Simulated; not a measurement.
**Geometry relaxation, with input and output: NaNiO2 (part 1 of 2)**

- system: NaNiO2 (R-3m, 4 atoms in the cell)
- method: DFT PBE+U+D3(BJ), scalar-relativistic, plane waves, PAW, Ueff = 6.2 eV on Ni d, spin-polarised

The structure derives from a Materials Project entry. Figures and captions count atoms from 1; the log counts them from 0 in places.

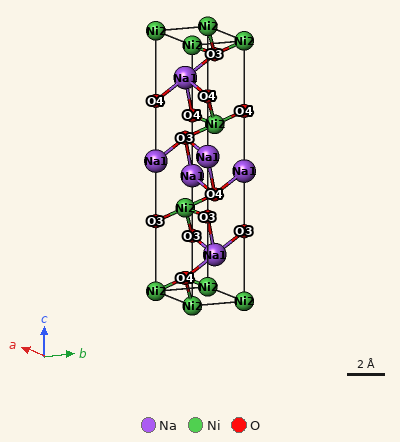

Fig. 1: The starting structure (ball-and-stick view of the cell 3 times as large as that of the calculation, set on its symmetry axes, seen at an oblique angle; atoms are numbered from 1 in the order of the input). Near neighbours in the crystal (not all of them lie inside the picture): Na has 6 O at 2.33 Å; Ni has 6 O at 1.97 Å; O has 3 Na at 2.33 Å and 3 Ni at 1.97 Å.

Input file
```yaml
crystal:
  lattice:
    - [1.4725919176, 0.85020134, 5.1728483878]
    - [-1.4725919176, 0.85020134, 5.1728483878]
    - [0.0, -1.70040268, 5.1728483878]
  atoms:
    - { symbol: Na, position: [0.5, 0.5, 0.5] }
    - { symbol: Ni, position: [0.0, 0.0, 0.0], spin: 1.43 }
    - { symbol: O, position: [0.26896567, 0.26896567, 0.26896567], spin: -0.18 }
    - { symbol: O, position: [0.73103433, 0.73103433, 0.73103433], spin: -0.18 }
basis:
  ecutwfc: 420
kpoints:
  mp_grid: { grid: [6, 6, 6] }
hamiltonian:
  xc: pbe
  dispersion: d3bj
  hubbard: { sites: [{ species: Ni, l: d, u_eff: 6.2 }] }
scf:
  occupations: { method: gaussian, width: 0.1 }
output:
  forces: true
  stress: true
  eigenvalues: true
  populations: true
magnetization:
  spin_polarized: true
relax:
  adjacent_minimum: "off"
  f_tol: 0.05
  max_steps: 70
  cell: { stress_tol: 0.5 }
```

Run as:
```bash
dft run input.yaml --threads 2 --pin off --max-ram 5120MiB --backend cpu --events-out ev --progress --plain --runs-dir out
```

What the program printed
```
basis.fft_grid_basis auto: the FFT boxes are laid along the combinations [[1, 0, -1], [0, 1, -1], [0, 0, 1]] of the cell's own vectors, 2.945, 2.945 and 5.445 Å long. The dense box has 20×20×40 points. Along the cell's own vectors, as sized, it would have 40×40×40, 4.00 times as many. Of the 12 symmetry operations that the crystal satisfies within crystal.symmetry.tolerance (time reversal apart; of a slab, those that keep its plane) the dense box along the cell's own vectors carries 12, and the one as laid loses 8 of those. basis.fft_grid_basis: typed keeps the cell's own vectors: state it where this run's energies or levels are differenced outside the engine with another run's, or held beside a run that keeps those vectors.
Na: projections on atomic orbitals take those of the free atom [He] 2s2 2p6 3s1, of charge +0.00 (hamiltonian.pseudopotentials.projection_atoms); the dataset's partial waves leave at most 1.8e-8 of an orbital's norm unspanned inside its sphere
Ni: projections on atomic orbitals take those of the free atom [Ne] 3s2 3p6 3d8 4s2, of charge +0.00 (hamiltonian.pseudopotentials.projection_atoms); the dataset's partial waves leave at most 1.6e-6 of an orbital's norm unspanned inside its sphere
O: projections on atomic orbitals take those of the free atom [He] 2s2 2p4, of charge +0.00 (hamiltonian.pseudopotentials.projection_atoms); the dataset's partial waves leave at most 1.9e-8 of an orbital's norm unspanned inside its sphere
Engine: dft, aarch64-unknown-linux-gnu
Pseudopotentials: kind: paw
Pseudopotential: Na, paw, valence charge 9, recommended cutoff 420 eV (normal), Na.paw
Pseudopotential: Ni, paw, valence charge 18, recommended cutoff 420 eV (normal), Ni.paw
Pseudopotential: O, paw, valence charge 6, recommended cutoff 420 eV (normal), O.paw
Functional definition: PBE
  parameter kappa = 0.804
  parameter beta = 0.06672455060314922
  exchange = pbe_x(kappa = kappa, mu = beta*pi^2/3)
  correlation = pbe_c(beta = beta)
Crystal: 4 atoms, lattice volume = 38.858 Å³
Basis set: ecut = 420 eV, 755 PW (Γ), FFT grids on a1−a3, a2−a3, a3, exchange–correlation on 40×40×80 points (8 copies of the dense FFT grid, shifted against one another)
Bands: 25, of which v1, the nominal top of the filled ones, is band 20 counted from 1 (19 counted from 0)
Symmetry: 12 space group operations
Space group: R-3m (ITA 166), of the structure as read, at distance tolerance 3.4e-5 Å
Magnetic group: BNS 166.97 (UNI 1327), of the structure as read, at distance tolerance 3.4e-5 Å
k-points: 32 of 216
Non-local potential: Na, projectors of the file, l = 0: 3, l = 1: 2, l = 2: 1
Non-local potential: Ni, projectors of the file, l = 0: 3, l = 1: 2, l = 2: 3, l = 3: 1
Non-local potential: O, projectors of the file, l = 0: 2, l = 1: 2, l = 2: 1
PAW form: soft (Blöchl's): semilocal exchange-correlation on the pseudo side does not see the compensation charge
PAW one-centre angular grid: Na, 110 points (default); XC on 64 Gauss nodes
PAW one-centre angular grid: Ni, 590 points (default); XC on 64 Gauss nodes
PAW one-centre angular grid: O, 110 points (default); XC on 64 Gauss nodes
Initial density: superposition of atomic densities (chi_scale 0.1, normalization cell, long waves kept (reshape's long-wave potential 0.11 eV rms))
Starting moments: Σ|m| = 1.79 μB on 3 of 4 sites
Initial wavefunctions: pseudopotential atomic-orbital guess
Functional: x = pbe(κ = 0.804, μ = 0.2195149727645171), c = pbe(β = 0.06672455060314922)
SCF iter   1: F=—  HF=-8461.502726 eV  |F-HF|=—  |Δ(HF+E_count)|=         —  Δρ=2.34e-1 (↑9.28e-2 ↓2.34e-1)  dr2=3.02e1  dr2_m=1.95e0  M=0.761 μB ∫|m|=0.762 μB  β_m=0.30  ethr=3.10e-3  ⟨swp⟩=5.3  Hψ=5992  notcnv=0
preconditioner: auto → Kerker (q_TF=auto, 2.730 Å⁻¹)  [metal: Δε(μ)=0.023 eV  Ē_g=18.116 eV  σ=0.100 eV  W_gap=0.13  n_scr=16 (ndim 8)  ℏωp=32.1 eV  f_vac=0.000  D(μ)=2.70/eV (n_scr^D=28)]
spin=Collinear: Kerker preconditioning applied to the charge; magnetization (m = ρ↑ − ρ↓) channel mixes plain (no charge-response kernel on spin).
SCF iter   2: F=—  HF=-8458.009974 eV  |F-HF|=—  |Δ(HF+E_count)|=    3.49e0  Δρ=5.65e-2 (↑4.58e-2 ↓5.65e-2)  dr2=1.53e0  dr2_m=1.28e-1  M=1.000 μB ∫|m|=1.079 μB  β_m=0.30  ethr=3.10e-3  ⟨swp⟩=3.3  Hψ=4069  notcnv=0  defer=49
SCF iter   3: F=—  HF=-8458.308837 eV  |F-HF|=—  |Δ(HF+E_count)|=   2.99e-1  Δρ=3.86e-2 (↑2.27e-2 ↓3.86e-2)  dr2=6.51e-1  dr2_m=6.79e-2  M=1.000 μB ∫|m|=1.126 μB  β_m=0.30  ethr=3.10e-3  ⟨swp⟩=2.8  Hψ=3031  notcnv=0  defer=51
SCF iter   4: F=—  HF=-8458.599406 eV  |F-HF|=—  |Δ(HF+E_count)|=   2.91e-1  Δρ=2.07e-2 (↑2.07e-2 ↓1.25e-2)  dr2=1.48e-1  dr2_m=5.43e-2  M=1.000 μB ∫|m|=1.192 μB  β_m=0.30  ethr=1.67e-3  ⟨swp⟩=2.8  Hψ=3610  notcnv=0  defer=58
SCF iter   5: F=—  HF=-8458.808901 eV  |F-HF|=—  |Δ(HF+E_count)|=   2.09e-1  Δρ=3.20e-2 (↑1.45e-2 ↓3.20e-2)  dr2=6.35e-1  dr2_m=6.59e-2  M=1.000 μB ∫|m|=1.298 μB  β_m=1.00  ethr=3.79e-4  ⟨swp⟩=2.7  Hψ=3219  notcnv=0  defer=58
SCF iter   6: F=—  HF=-8458.881638 eV  |F-HF|=—  |Δ(HF+E_count)|=   7.27e-2  Δρ=9.83e-3 (↑4.41e-3 ↓9.83e-3)  dr2=9.97e-2  dr2_m=7.77e-3  M=1.000 μB ∫|m|=1.378 μB  β_m=1.00  ethr=3.79e-4  ⟨swp⟩=2.6  Hψ=3248  notcnv=0  defer=55
SCF iter   7: F=—  HF=-8458.952471 eV  |F-HF|=—  |Δ(HF+E_count)|=   7.08e-2  Δρ=1.24e-2 (↑1.24e-2 ↓7.98e-3)  dr2=9.05e-2  dr2_m=1.87e-3  M=1.000 μB ∫|m|=1.412 μB  β_m=0.30  ethr=2.56e-4  ⟨swp⟩=2.1  Hψ=2499  notcnv=0  defer=55
Mixer restart at iter 7: flushing history
spin-set hold released at iteration 7 (site moments contracting): the magnetisation degrees of freedom join the quasi-Newton model from the next iteration; the mixer history was flushed
SCF iter   8: F=—  HF=-8458.996646 eV  |F-HF|=—  |Δ(HF+E_count)|=   4.42e-2  Δρ=5.46e-3 (↑4.64e-3 ↓5.46e-3)  dr2=7.23e-3  dr2_m=7.88e-3  M=1.000 μB ∫|m|=1.470 μB  β_m=0.45  ethr=2.32e-4  ⟨swp⟩=2.3  Hψ=2792  notcnv=0  defer=60
SCF iter   9: F=—  HF=-8459.047812 eV  |F-HF|=—  |Δ(HF+E_count)|=   5.12e-2  Δρ=6.41e-3 (↑5.93e-3 ↓6.41e-3)  dr2=6.55e-3  dr2_m=1.28e-2  M=1.000 μB ∫|m|=1.531 μB  β_m=0.22  ethr=1.85e-5  ⟨swp⟩=2.0  Hψ=2474  notcnv=0  defer=60
Mixer restart at iter 9: flushing history
SCF iter  10: F=—  HF=-8457.283203 eV  |F-HF|=—  |Δ(HF+E_count)|=         —  Δρ=1.37e-2 (↑1.29e-2 ↓1.37e-2)  dr2=8.57e-3  dr2_m=6.22e-2  M=1.000 μB ∫|m|=1.741 μB  β_m=1.00  ethr=1.68e-5  ⟨swp⟩=2.0  Hψ=2102  notcnv=0  defer=60
Mixer restart at iter 10: flushing history
SCF iter  11: F=—  HF=-8459.105283 eV  |F-HF|=—  |Δ(HF+E_count)|=    1.82e0  Δρ=2.04e-3 (↑1.44e-3 ↓2.04e-3)  dr2=7.96e-3  dr2_m=2.90e-4  M=1.000 μB ∫|m|=1.751 μB  β_m=0.73  ethr=1.28e-4  ⟨swp⟩=2.0  Hψ=2073  notcnv=0  defer=62
SCF iter  12: F=—  HF=-8459.104538 eV  |F-HF|=—  |Δ(HF+E_count)|=   7.45e-4  Δρ=1.69e-3 (↑1.69e-3 ↓1.33e-3)  dr2=3.08e-3  dr2_m=4.01e-5  M=1.000 μB ∫|m|=1.751 μB  β_m=0.68  ethr=2.04e-5  ⟨swp⟩=2.2  Hψ=2325  notcnv=0  defer=62
SCF iter  13: F=—  HF=-8459.104230 eV  |F-HF|=—  |Δ(HF+E_count)|=   3.07e-4  Δρ=9.81e-4 (↑9.37e-4 ↓9.81e-4)  dr2=2.80e-3  dr2_m=2.27e-5  M=1.000 μB ∫|m|=1.753 μB  β_m=0.63  ethr=7.90e-6  ⟨swp⟩=2.0  Hψ=2810  notcnv=0  defer=62
SCF iter  14: F=—  HF=-8459.103729 eV  |F-HF|=—  |Δ(HF+E_count)|=   5.01e-4  Δρ=6.64e-4 (↑5.33e-4 ↓6.64e-4)  dr2=5.95e-4  dr2_m=5.71e-6  M=1.000 μB ∫|m|=1.752 μB  β_m=0.82  ethr=7.17e-6  ⟨swp⟩=2.0  Hψ=1970  notcnv=0  defer=62
SCF iter  15: F=—  HF=-8459.103620 eV  |F-HF|=—  |Δ(HF+E_count)|=   1.09e-4  Δρ=2.33e-4 (↑1.81e-4 ↓2.33e-4)  dr2=1.08e-4  dr2_m=2.61e-6  M=1.000 μB ∫|m|=1.750 μB  β_m=0.79  ethr=1.53e-6  ⟨swp⟩=2.0  Hψ=2101  notcnv=0  defer=62
SCF iter  16: F=—  HF=-8459.103593 eV  |F-HF|=—  |Δ(HF+E_count)|=   2.76e-5  Δρ=1.73e-4 (↑1.73e-4 ↓1.27e-4)  dr2=2.74e-5  dr2_m=3.13e-7  M=1.000 μB ∫|m|=1.749 μB  β_m=0.89  ethr=2.77e-7  ⟨swp⟩=2.0  Hψ=2054  notcnv=0  defer=62
SCF iter  17: F=—  HF=-8459.103591 eV  |F-HF|=—  |Δ(HF+E_count)|=   1.92e-6  Δρ=2.54e-5 (↑2.03e-5 ↓2.54e-5)  dr2=5.14e-7  dr2_m=6.25e-8  M=1.000 μB ∫|m|=1.749 μB  β_m=0.94  ethr=7.03e-8  ⟨swp⟩=2.0  Hψ=1982  notcnv=0  defer=62
SCF iter  18: F=—  HF=-8459.103591 eV  |F-HF|=—  |Δ(HF+E_count)|=         —  Δρ=1.00e-5 (↑6.52e-6 ↓1.00e-5)  dr2=5.71e-8  dr2_m=7.15e-9  M=1.000 μB ∫|m|=1.748 μB  β_m=1.00  ethr=1.32e-9  ⟨swp⟩=2.2  Hψ=2389  notcnv=0  defer=62
Mixer restart at iter 18: flushing history
SCF iter  19: F=—  HF=-8457.463200 eV  |F-HF|=—  |Δ(HF+E_count)|=         —  Δρ=6.79e-2 (↑2.95e-6 ↓6.79e-2)  dr2=1.53e0  dr2_m=4.11e-1  M=1.000 μB ∫|m|=1.176 μB  ethr=1.28e-4  ⟨swp⟩=1.5  Hψ=1904  notcnv=0  defer=62
Mixer restart at iter 19: flushing history
SCF iter  20: F=—  HF=-8459.103591 eV  |F-HF|=—  |Δ(HF+E_count)|=         —  Δρ=1.24e-5 (↑9.49e-6 ↓1.24e-5)  dr2=1.43e-7  dr2_m=3.26e-9  M=1.000 μB ∫|m|=1.748 μB  β_m=0.94  ethr=1.46e-10  ⟨swp⟩=4.2  Hψ=5459  notcnv=0  defer=57
SCF iter  21: F=—  HF=-8459.103591 eV  |F-HF|=—  |Δ(HF+E_count)|=   4.49e-8  Δρ=1.37e-5 (↑1.37e-5 ↓1.17e-5)  dr2=1.38e-7  dr2_m=8.73e-10  M=1.000 μB ∫|m|=1.748 μB  β_m=0.75  ethr=1.46e-10  ⟨swp⟩=2.0  Hψ=3365  notcnv=0  defer=56
SCF iter  22: F=-8459.103591 eV  HF=-8459.103591 eV  |F-HF|=2.75e-8  |Δ(HF+E_count)|=   2.25e-8  Δρ=6.34e-6 (↑4.98e-6 ↓6.34e-6)  dr2=3.97e-8  dr2_m=8.14e-10  M=1.000 μB ∫|m|=1.748 μB  ethr=1.46e-10  ⟨swp⟩=5.4  Hψ=6362  notcnv=0
SCF 1 converged in 22 iterations: F = -8459.103591 eV  dr2 = 3.97e-8
  greatest PAW one-centre occupation: 1.001 electrons in one spin orbital (limit 2), on the Ni atom at site 1 (counted from 0), in its partial waves of l = 1
relax step   1: F+E_penalty+E_count = -8459.10359107 eV  Δ(F+E_penalty+E_count) = +0.000e0 eV  max|allowed force component| = 7.444e-1 eV/Å  Δτ_max = 0.0000 Å  P = +8.290 GPa  Ω = 38.858 Å³  (22 SCF iters, dr2 threshold 1.00e-7 eV, accepted)
Crystal: 4 atoms, lattice volume = 39.566 Å³
Basis set: ecut = 420 eV, 773 PW (Γ), FFT grids on a1−a3, a2−a3, a3, exchange–correlation on 40×40×80 points (8 copies of the dense FFT grid, shifted against one another)
Initial density: handed on by an earlier stage of this run
Starting moments: Σ|m| = 1.79 μB on 3 of 4 sites; this step starts from the density that it was given
Initial wavefunctions: those handed on with the density
iter 1 solved again at ethr=6.79e-6 eV; its pass at ethr=3.10e-3 eV (dr2=2.65e-3 eV) is discarded
SCF iter   1: F=—  HF=-8459.145358 eV  |F-HF|=—  |Δ(HF+E_count)|=         —  Δρ=2.64e-3 (↑2.64e-3 ↓1.57e-3)  dr2=2.67e-3  dr2_m=6.79e-4  M=1.000 μB ∫|m|=1.782 μB  β_m=0.30  ethr=6.79e-6  ⟨swp⟩=1.2  Hψ=7758  notcnv=0
preconditioner: auto → Kerker (q_TF=auto, 2.722 Å⁻¹)  [metal: Δε(μ)=0.069 eV  Ē_g=17.630 eV  σ=0.100 eV  W_gap=0.35  n_scr=16 (ndim 8)  ℏωp=31.8 eV  f_vac=0.063  D(μ)=2.29/eV (n_scr^D=28)]
spin=Collinear: Kerker preconditioning applied to the charge; magnetization (m = ρ↑ − ρ↓) channel mixes plain (no charge-response kernel on spin).
SCF iter   2: F=—  HF=-8459.145257 eV  |F-HF|=—  |Δ(HF+E_count)|=   1.01e-4  Δρ=1.66e-3 (↑1.66e-3 ↓1.32e-3)  dr2=7.66e-4  dr2_m=5.13e-4  M=1.000 μB ∫|m|=1.788 μB  β_m=0.57  ethr=6.79e-6  ⟨swp⟩=1.0  Hψ=1601  notcnv=0
SCF iter   3: F=—  HF=-8459.145717 eV  |F-HF|=—  |Δ(HF+E_count)|=   4.60e-4  Δρ=1.22e-3 (↑1.22e-3 ↓4.34e-4)  dr2=2.97e-4  dr2_m=1.83e-4  M=1.000 μB ∫|m|=1.800 μB  β_m=0.64  ethr=1.97e-6  ⟨swp⟩=2.0  Hψ=2488  notcnv=0
SCF iter   4: F=—  HF=-8459.145865 eV  |F-HF|=—  |Δ(HF+E_count)|=   1.48e-4  Δρ=7.09e-4 (↑2.03e-4 ↓7.09e-4)  dr2=1.89e-4  dr2_m=3.52e-5  M=1.000 μB ∫|m|=1.809 μB  β_m=0.63  ethr=7.60e-7  ⟨swp⟩=2.0  Hψ=2811  notcnv=0
SCF iter   5: F=—  HF=-8459.145863 eV  |F-HF|=—  |Δ(HF+E_count)|=   2.16e-6  Δρ=1.30e-4 (↑9.38e-5 ↓1.30e-4)  dr2=4.26e-6  dr2_m=2.49e-6  M=1.000 μB ∫|m|=1.813 μB  β_m=0.82  ethr=4.83e-7  ⟨swp⟩=2.0  Hψ=2129  notcnv=0
SCF iter   6: F=—  HF=-8459.145869 eV  |F-HF|=—  |Δ(HF+E_count)|=   5.59e-6  Δρ=4.61e-5 (↑1.59e-5 ↓4.61e-5)  dr2=4.18e-7  dr2_m=2.19e-7  M=1.000 μB ∫|m|=1.814 μB  β_m=0.91  ethr=1.09e-8  ⟨swp⟩=2.1  Hψ=2597  notcnv=0
iter 7 did not close the SCF: its close was put off for a magnetic moment that had not settled (scf_convergence_deferred on its scf_iter line)
SCF iter   7: F=-8459.145869 eV  HF=-8459.145870 eV  |F-HF|=1.36e-7  |Δ(HF+E_count)|=   9.99e-7  Δρ=2.72e-5 (↑9.89e-6 ↓2.72e-5)  dr2=2.77e-7  dr2_m=5.74e-8  M=1.000 μB ∫|m|=1.814 μB  β_m=0.95  ethr=1.03e-9  ⟨swp⟩=4.8  Hψ=6245  notcnv=0
SCF iter   8: F=-8459.145870 eV  HF=-8459.145870 eV  |F-HF|=6.58e-8  |Δ(HF+E_count)|=   2.17e-7  Δρ=1.05e-5 (↑9.80e-6 ↓1.05e-5)  dr2=9.46e-8  dr2_m=1.85e-9  M=1.000 μB ∫|m|=1.814 μB  ethr=7.11e-10  ⟨swp⟩=2.5  Hψ=5566  notcnv=0
SCF 2 converged in 8 iterations: F = -8459.145870 eV  dr2 = 9.46e-8
relax step   2: F+E_penalty+E_count = -8459.14586970 eV  Δ(F+E_penalty+E_count) = -4.228e-2 eV  max|allowed force component| = 4.345e-1 eV/Å  Δτ_max = 0.0136 Å  P = +4.809 GPa  Ω = 39.566 Å³  energy of the carried Pulay correction = -2.898e-3 eV  (8 SCF iters, dr2 threshold 4.00e-7 eV, accepted)
Crystal: 4 atoms, lattice volume = 40.587 Å³
Basis set: ecut = 420 eV, 791 PW (Γ), FFT grids on a1−a3, a2−a3, a3, exchange–correlation on 40×40×80 points (8 copies of the dense FFT grid, shifted against one another)
iter 1 solved again at ethr=1.27e-5 eV; its pass at ethr=3.10e-3 eV (dr2=4.97e-3 eV) is discarded
SCF iter   1: F=—  HF=-8459.166600 eV  |F-HF|=—  |Δ(HF+E_count)|=         —  Δρ=3.60e-3 (↑3.60e-3 ↓2.18e-3)  dr2=4.96e-3  dr2_m=1.35e-3  M=1.000 μB ∫|m|=1.864 μB  β_m=0.30  ethr=1.27e-5  ⟨swp⟩=1.1  Hψ=8148  notcnv=0
preconditioner: auto → Kerker (q_TF=auto, 2.710 Å⁻¹)  [metal: Δε(μ)=0.039 eV  Ē_g=17.415 eV  σ=0.100 eV  W_gap=0.21  n_scr=16 (ndim 8)  ℏωp=31.4 eV  f_vac=0.065  D(μ)=2.53/eV (n_scr^D=28)]
spin=Collinear: Kerker preconditioning applied to the charge; magnetization (m = ρ↑ − ρ↓) channel mixes plain (no charge-response kernel on spin).
SCF iter   2: F=—  HF=-8459.166464 eV  |F-HF|=—  |Δ(HF+E_count)|=   1.36e-4  Δρ=2.31e-3 (↑2.31e-3 ↓1.83e-3)  dr2=1.51e-3  dr2_m=1.01e-3  M=1.000 μB ∫|m|=1.872 μB  β_m=0.58  ethr=1.27e-5  ⟨swp⟩=1.0  Hψ=1600  notcnv=0
SCF iter   3: F=—  HF=-8459.167413 eV  |F-HF|=—  |Δ(HF+E_count)|=   9.49e-4  Δρ=1.68e-3 (↑1.68e-3 ↓5.41e-4)  dr2=6.28e-4  dr2_m=3.23e-4  M=1.000 μB ∫|m|=1.889 μB  β_m=0.64  ethr=3.87e-6  ⟨swp⟩=2.0  Hψ=2504  notcnv=0
SCF iter   4: F=—  HF=-8459.167649 eV  |F-HF|=—  |Δ(HF+E_count)|=   2.36e-4  Δρ=9.35e-4 (↑2.98e-4 ↓9.35e-4)  dr2=3.54e-4  dr2_m=5.95e-5  M=1.000 μB ∫|m|=1.901 μB  β_m=0.63  ethr=1.61e-6  ⟨swp⟩=2.0  Hψ=2877  notcnv=0
SCF iter   5: F=—  HF=-8459.167637 eV  |F-HF|=—  |Δ(HF+E_count)|=   1.17e-5  Δρ=1.98e-4 (↑1.23e-4 ↓1.98e-4)  dr2=1.20e-5  dr2_m=4.99e-6  M=1.000 μB ∫|m|=1.907 μB  β_m=0.81  ethr=9.07e-7  ⟨swp⟩=2.0  Hψ=2108  notcnv=0
SCF iter   6: F=—  HF=-8459.167649 eV  |F-HF|=—  |Δ(HF+E_count)|=   1.11e-5  Δρ=6.76e-5 (↑2.18e-5 ↓6.76e-5)  dr2=9.81e-7  dr2_m=4.69e-7  M=1.000 μB ∫|m|=1.908 μB  β_m=0.91  ethr=3.08e-8  ⟨swp⟩=2.1  Hψ=2524  notcnv=0
SCF iter   7: F=—  HF=-8459.167651 eV  |F-HF|=—  |Δ(HF+E_count)|=   2.39e-6  Δρ=3.64e-5 (↑1.31e-5 ↓3.64e-5)  dr2=5.74e-7  dr2_m=1.01e-7  M=1.000 μB ∫|m|=1.908 μB  β_m=0.95  ethr=1.03e-9  ⟨swp⟩=5.7  Hψ=6930  notcnv=0
SCF iter   8: F=-8459.167651 eV  HF=-8459.167651 eV  |F-HF|=8.62e-8  |Δ(HF+E_count)|=   3.44e-7  Δρ=1.32e-5 (↑1.18e-5 ↓1.32e-5)  dr2=1.41e-7  dr2_m=3.55e-9  M=1.000 μB ∫|m|=1.908 μB  ethr=1.03e-9  ⟨swp⟩=5.0  Hψ=6781  notcnv=0
SCF 3 converged in 8 iterations: F = -8459.167651 eV  dr2 = 1.41e-7
```

Cost: the PBE+U+D3(BJ) cell relaxation behind this (4 atoms in its input) took 16 s of wall time on 2 threads of Arm Neoverse V1, with a peak memory of 0.39 GiB. The host was shared with other jobs. The program was a development build.
